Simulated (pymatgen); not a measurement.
# Diffraction lines of In₂Ni₃Se₂

In₂Ni₃Se₂ is trigonal, space group R3̄m (No. 166). This is a computed pattern, not a measured one: kinematic X-ray intensities for X-rays of 0.2066 Å from 2° to 8°, with B factors of 1.0 to 1.2 Å² and neutral spherical atoms. Lines under 0.5 % of the strongest are left out.

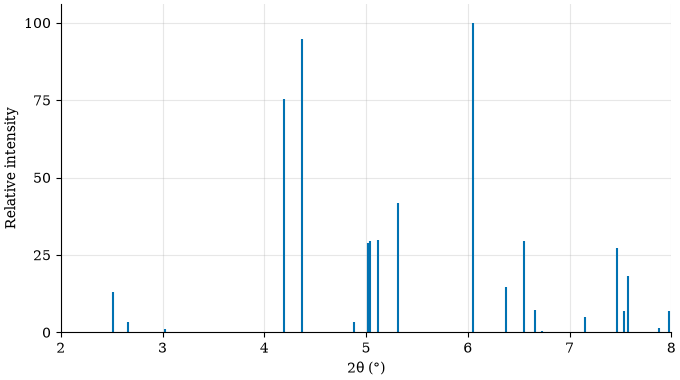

**What d belongs to the highest line, at 2θ = 6.05°?** d = λ / (2 sin θ) = 0.2066 / (2 × sin 3.030°) = 1.954 Å; the planes are (024).

**Where would the line at 6.55° stand with Cu Kα radiation (1.54184 Å)?** The spacing stays at 1.807 Å, so sin θ = 1.54184 / (2 × 1.807) = 0.4266 and 2θ = 50.5°.

**(110) stands at 4.37° and (006) at 5.02°. What are a and c of this trigonal cell?** (110) gives a = d√(4(h² + hk + k²)/3) = 2.710 × 2.000 = 5.42 Å; (006) gives c = 6d = 6 × 2.359 = 14.15 Å.

Measured cost: 2.5 s on 1 thread of Intel Xeon 6975P-C (Granite Rapids), shared host (pymatgen, X-ray powder pattern, In2Ni3Se2).
